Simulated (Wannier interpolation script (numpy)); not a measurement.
# Spin Hall conductivity of PtAu by two programs

PtAu, trigonal, space group R3̄m (No. 166), a = 2.819 Å and c = 14.260 Å. The same cell went through two programs with PBE and spin–orbit coupling: the unnamed code with soft PAW potentials and a cutoff of 420 eV, Quantum ESPRESSO with norm-conserving potentials and 966 eV. Both sets of Wannier functions (6 × 6 × 6 k-points) were summed by one script, so the plot compares the states and their Wannier functions, not the sum. Here σ^z_xy means spin along z carried along x by a field along y, in units of (ħ/e) S/cm; papers that use ħ/2e print twice the number. Here x lies along a and z along c.

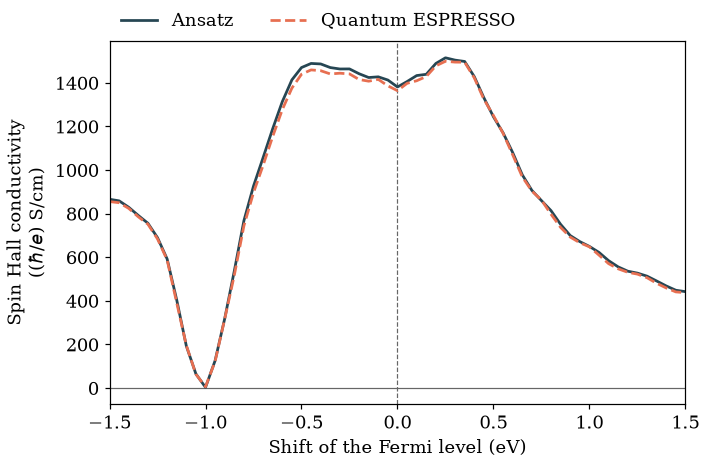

At the Fermi level the spin Hall conductivity σ^z_xy is 1380 with the unnamed code and 1360 (ħ/e) S/cm with Quantum ESPRESSO. Over the range shown the curves lie at most 38 (ħ/e) S/cm apart, at −0.55 eV, or 2 % of the largest value. Only the intrinsic part is computed, which comes from the bands of the perfect crystal; scattering at impurities adds to it in experiment. The structure is taken as given: this run doesn't tell whether it is the form that the compound takes at room conditions.

Measured cost of this study's runs, whether or not they are used above (PBE, spin-orbit, PtAu, 2 atoms), on shared hosts:

| program | run | k-mesh | cutoff | hardware | wall time |
| --- | --- | --- | --- | --- | --- |
| Wannier interpolation script | sums over meshes up to 72×72×72 | 6×6×6 | 420 eV | 4 threads of Arm Neoverse V1 | 94 s |
| Quantum ESPRESSO's pw.x | SCF | 9×9×9 | 966 eV | 4 MPI ranks of Arm Neoverse V1 | 4.9 min |
| Quantum ESPRESSO's pw.x | states at fixed density | 6×6×6 | 966 eV | 4 MPI ranks of Arm Neoverse V1 | 16 min |
| Wannier interpolation script | sums over meshes up to 72×72×72 | 6×6×6 | 966 eV | 4 threads of Arm Neoverse V1 | 66 s |

Each time is that of one step. Some steps read the files of earlier runs, which need not all be listed here.
